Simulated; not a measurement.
# CaTiO3 (Perovskite): converging the G0W0 gap, part 2 of 2

Wanted: a G0W0 gap for CaTiO3 (Perovskite) that is converged in bands and cutoff, or an estimate of the limit.

G0W0 on LDA, plane waves, PAW. Known limits of the many-body steps: not at the basis limit; coarse k mesh.

So far. Step 4 (932 empty bands, screening to 150 eV): Against the run with 4×2×4 mesh, 433 empty bands, screening to 90 eV, the gap moves by +0.018 eV.

### Step 5. Changing the k mesh: 2×2×2 mesh, 433 empty bands, screening to 90 eV

A second mesh at equal bands and cutoff isolates the sampling error. Bands and cutoff differ from the step before, so it is read against an earlier run that matches them.

input.yaml reads:

```yaml
crystal:
  lattice:
    - [5.44, 0.0, 0.0]
    - [0.0, 7.639, 0.0]
    - [0.0, 0.0, 5.38]
  atoms:
    - { symbol: Ca, position: [0.0356, 0.25, 0.00648] }
    - { symbol: Ca, position: [0.9644, 0.75, 0.99352] }
    - { symbol: Ca, position: [0.4644, 0.75, 0.50648] }
    - { symbol: Ca, position: [0.5356, 0.25, 0.49352] }
    - { symbol: Ti, position: [0.5, 0.0, 0.0] }
    - { symbol: Ti, position: [0.5, 0.5, 0.0] }
    - { symbol: Ti, position: [0.0, 0.0, 0.5] }
    - { symbol: Ti, position: [0.0, 0.5, 0.5] }
    - { symbol: O, position: [0.9839, 0.25, 0.5711] }
    - { symbol: O, position: [0.0161, 0.75, 0.4289] }
    - { symbol: O, position: [0.5161, 0.75, 0.0711] }
    - { symbol: O, position: [0.4839, 0.25, 0.9289] }
    - { symbol: O, position: [0.2888, 0.0373, 0.2897] }
    - { symbol: O, position: [0.7112, 0.5373, 0.7103] }
    - { symbol: O, position: [0.2112, 0.9627, 0.7897] }
    - { symbol: O, position: [0.7888, 0.4627, 0.2103] }
    - { symbol: O, position: [0.7112, 0.9627, 0.7103] }
    - { symbol: O, position: [0.2888, 0.4627, 0.2897] }
    - { symbol: O, position: [0.7888, 0.0373, 0.2103] }
    - { symbol: O, position: [0.2112, 0.5373, 0.7897] }
kpoints:
  mp_grid: { grid: [2, 2, 2] }
hamiltonian:
  xc: lda
scf:
  occupations: { method: fixed }
gw:
  n_empty_bands: 433
  ecut_chi: 90
  qp_bands: [v4, c4]
  qp_kpoints: band_edges
  screening: { model: contour_deformation }
```

Launch:

```
> dft run input.yaml --threads 8 --pin off --max-ram 55296MiB --backend cuda --events-out ev --progress --plain --runs-dir out --devices 1 --max-vram 24GiB
```

Numbers of over 12 decimals in the logs are rounded to 6 here.

The log of the run:

```text
GPUs: using 1 of 1 available (devices: 1).
[...]
GPU FFT provider: cuFFT
GPU libraries: cuBLAS 13.8.2, cuFFT 12.4.0, cuSOLVER 12.3.4
Crystal: 20 atoms, lattice volume = 223.572 Å³
Basis set: ecut = 420 eV, 4351 PW (Γ)
Bands: 100, of which v1, the nominal top of the filled ones, is band 80 counted from 1 (79 counted from 0)
Symmetry: 8 space group operations
[...]
k-points: 8
[...]
5    84     12.3920   -14.8254    -6.7122   -23.2363  0.7077    14.1910    14.0907  root ?
[...]
7    81     11.9729   -14.2703    -6.5815   -22.5039  0.7127    13.7111    13.6250  root
     7    82     11.9729   -14.2703    -6.5815   -22.5039  0.7127    13.7111    13.6250  root
     7    83     11.9729   -14.2703    -6.5815   -22.5039  0.7127    13.7111    13.6250  root
     7    84     11.9729   -14.2703    -6.5815   -22.5039  0.7127    13.7111    13.6250  root
[key lines of the parts left out:]
SCF converged after 8 iterations
Free energy (F): -23590.357569 eV
Fermi energy:    8.684900 eV
```

Wall time 5.6 s (1 × NVIDIA H100 80GB HBM3 with 8 threads of AMD EPYC 7R13 (Zen 3), shared host); peak memory 1.8 GiB.

Numbers from this step:

```
bands summed                                 : 513
RPA ε∞ on this mesh (eigenvalues)            : 6.751, 7.209, 7.638
plane waves in the screening matrix          : 427
G0W0 gap on the mesh                         : 3.974 eV
k of the valence top                         : 0, 0, 0
k of the conduction bottom                   : 0, 0, 0
starting gap on the mesh                     : 2.295 eV
least direct G0W0 gap on the computed points : 3.974 eV
```

Against the run with 4×2×4 mesh, 433 empty bands, screening to 90 eV, the gap moves by −0.07 eV, while the start moved by −0.04 eV.

### Step 6. Changing the frequency model: 4×2×4 mesh, 433 empty bands, screening to 90 eV, plasmon pole

A plasmon pole stands in for the full frequency dependence of the screening; this run shows what that costs in accuracy.

Changes to input.yaml since step 5:

```diff
@@ -27,3 +27,3 @@
 kpoints:
-  mp_grid: { grid: [2, 2, 2] }
+  mp_grid: { grid: [4, 2, 4] }
 hamiltonian:
@@ -37,2 +37,2 @@
   qp_kpoints: band_edges
-  screening: { model: contour_deformation }
+  screening: { model: godby_needs }
```

The log of the run:

```text
GPUs: using 1 of 1 available (devices: 1).
[...]
GPU FFT provider: cuFFT
GPU libraries: cuBLAS 13.8.2, cuFFT 12.4.0, cuSOLVER 12.3.4
Crystal: 20 atoms, lattice volume = 223.572 Å³
Basis set: ecut = 420 eV, 4351 PW (Γ)
Bands: 100, of which v1, the nominal top of the filled ones, is band 80 counted from 1 (79 counted from 0)
Symmetry: 8 space group operations
[...]
k-points: 18 of 32
[...]
0    84     11.2290   -13.1644    -6.5939   -21.6359  0.7787    13.1243    13.1066  root
[...]
17    81     11.9942   -14.2726    -6.3333   -22.4927  0.7717    13.8970    13.8810  root
    17    82     11.9942   -14.2726    -6.3333   -22.4927  0.7717    13.8970    13.8810  root
    17    83     11.9942   -14.2726    -6.3333   -22.4927  0.7717    13.8970    13.8810  root
    17    84     11.9942   -14.2726    -6.3333   -22.4927  0.7717    13.8970    13.8810  root
[key lines of the parts left out:]
SCF converged after 8 iterations
Free energy (F): -23590.529472 eV
Fermi energy:    8.668757 eV
```

It took 38 s on 1 × NVIDIA H100 80GB HBM3 with 8 threads; peak memory 3.1 GiB.

This step gave:

* bands summed: 513
* plasmon-pole fit frequency: 31.41 eV
* RPA ε∞ on this mesh (eigenvalues): 6.289, 6.400, 6.546
* plane waves in the screening matrix: 427
* G0W0 gap on the mesh: 4.092 eV
* k of the valence top: 0, 0, 0
* k of the conduction bottom: 0, 0, 0
* starting gap on the mesh: 2.334 eV
* least direct G0W0 gap on the computed points: 4.092 eV

Against the run with 4×2×4 mesh, 433 empty bands, screening to 90 eV, the gap moves by +0.05 eV.

### Step 7. Changing the files: 4×2×4 mesh, 433 empty bands, screening to 90 eV, hard PAW files

Other atomic data (hard PAW) test the pseudisation: the cutoff goes from 420 to 930 eV, with the same valence electrons.

Changes to input.yaml since step 6:

```diff
@@ -30,2 +30,3 @@
   xc: lda
+  pseudopotentials: { kind: paw, source: dft }
 scf:
@@ -37,2 +38,2 @@
   qp_kpoints: band_edges
-  screening: { model: godby_needs }
+  screening: { model: contour_deformation }
```

The log of the run:

```text
GPUs: using 1 of 1 available (devices: 1).
[...]
GPU FFT provider: cuFFT
GPU libraries: cuBLAS 13.8.2, cuFFT 12.4.0, cuSOLVER 12.3.4
Crystal: 20 atoms, lattice volume = 223.572 Å³
Basis set: ecut = 930 eV, 14409 PW (Γ)
Bands: 100, of which v1, the nominal top of the filled ones, is band 80 counted from 1 (79 counted from 0)
Symmetry: 8 space group operations
[...]
k-points: 18 of 32
[...]
0    84     11.1935   -13.1432    -6.7221   -21.6038  0.7309    13.0082    12.9320  root
[...]
17    81     11.9606   -14.2552    -6.5288   -22.4644  0.7162    13.7221    13.6409  root
    17    82     11.9606   -14.2552    -6.5288   -22.4644  0.7162    13.7221    13.6409  root
    17    83     11.9606   -14.2552    -6.5288   -22.4644  0.7162    13.7221    13.6409  root
    17    84     11.9606   -14.2552    -6.5288   -22.4644  0.7162    13.7221    13.6409  root
[key lines of the parts left out:]
SCF converged after 10 iterations
Free energy (F): -23591.076253 eV
Fermi energy:    8.634384 eV
```

Run time: 55 s. Hardware: 1 × NVIDIA H100 80GB HBM3 with 8 threads; peak memory 4.3 GiB.

Numbers from this step:

- bands summed: 513
- RPA ε∞ on this mesh (eigenvalues): 6.293, 6.404, 6.551
- plane waves in the screening matrix: 427
- G0W0 gap on the mesh: 4.036 eV
- k of the valence top: 0, 0, 0
- k of the conduction bottom: 0, 0, 0
- starting gap on the mesh: 2.332 eV
- least direct G0W0 gap on the computed points: 4.036 eV

Against the run with 4×2×4 mesh, 433 empty bands, screening to 90 eV, the gap moves by −0.004 eV.

### Step 8. Side by side

Times are wall times on 1 × NVIDIA H100 80GB HBM3 with 8 threads of AMD EPYC 7R13 (Zen 3), shared host, good to a factor of about two.

| mesh | files | frequency | bands summed | cutoff (eV) | start (eV) | G0W0 (eV) | time | host memory (GiB) |
| --- | --- | --- | --- | --- | --- | --- | --- | --- |
| 4×2×4 | default PAW | contour deformation | 233 | 45 | 2.334 | 4.274 | 12 s | 1.6 |
| 4×2×4 | default PAW | contour deformation | 513 | 90 | 2.334 | 4.039 | 20 s | 2.5 |
| 4×2×4 | default PAW | contour deformation | 1012 | 150 | 2.334 | 4.057 | 51 s | 5.1 |
| 2×2×2 | default PAW | contour deformation | 513 | 90 | 2.295 | 3.974 | 5.6 s | 1.8 |
| 4×2×4 | default PAW | plasmon pole | 513 | 90 | 2.334 | 4.092 | 38 s | 3.1 |
| 4×2×4 | hard PAW | contour deformation | 513 | 90 | 2.332 | 4.036 | 55 s | 4.3 |

The parts of the quasiparticle energy at the two band edges (eV; QP = start + Σx + Σc − Vxc):

| run | edge | start | Σx | Σc | Vxc | Z | QP |
| --- | --- | --- | --- | --- | --- | --- | --- |
| 233 bands | valence top | 8.67 | -26.20 | 4.84 | -21.57 | 0.74 | 8.88 |
| 233 bands | conduction bottom | 11.01 | -13.23 | -5.82 | -21.20 | 0.74 | 13.16 |
| 513 bands | valence top | 8.67 | -26.20 | 4.62 | -21.57 | 0.73 | 8.66 |
| 513 bands | conduction bottom | 11.01 | -13.23 | -6.28 | -21.20 | 0.74 | 12.70 |
| 1012 bands | valence top | 8.67 | -26.20 | 4.34 | -21.57 | 0.73 | 8.38 |
| 1012 bands | conduction bottom | 11.01 | -13.23 | -6.54 | -21.20 | 0.73 | 12.44 |

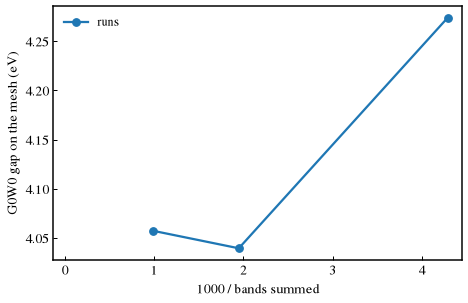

The gap against one over the number of bands.

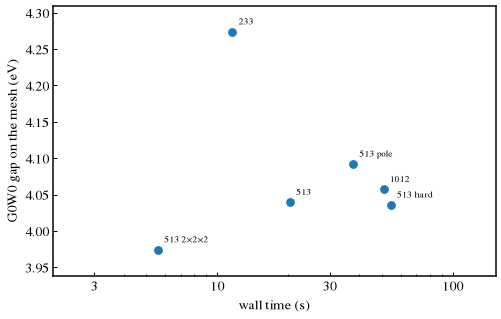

Result against wall time.

### Step 9. Results

| Item | Value |
| --- | --- |
| 233 bands, 45 eV | 4.274 eV |
| 513 bands, 90 eV | 4.039 eV |
| 1012 bands, 150 eV | 4.057 eV |
| mesh and start | 4×2×4, LDA |

In words: From 233 to 1012 bands the gap moves by −0.22 eV while the time grows 4.4-fold. Σc changes by −0.50 eV at the valence top and −0.72 eV at the conduction bottom, so the levels themselves move more than the gap between them. The gap turns back along the series, so no limit is drawn from it. On the 2×2×2 mesh in place of 4×2×4 the gap differs by −0.07 eV, of which −0.04 eV is already in the start. The plasmon-pole model gives +0.05 eV against contour deformation, 3 % of the correction, and saved no time in this program. Hard PAW files move the gap by −0.004 eV at equal bands and cutoff, −0.002 eV of it in the start. The 4×2×4 mesh is coarse for this cell (its supercell is 15 Å along the shortest edge). The RPA ε∞ on it, from the LDA start, is 6.22, 6.33 and 6.47; such meshes misread the long-range screening, most where the gap is narrow.

[Paths, hosts, dates, memory and timing lines, banners, echoed tables and standing remarks are left out of the program output.]

[Logs are printed without paths, hosts, clocks, repeated set-up lines and the standing remarks that a program may print on its own settings, such as how far it seeks lower states.]

[Runs of the session that timed out or met a known fault of the program may be left out.]

[Cells called generated may have been cut or substituted from an entry of the Crystallography Open Database or the Materials Project.]

[Hosts, paths, dates, database ids (printed as entryN), source tags and the programs' standing remarks are cut or masked in the printed files.]
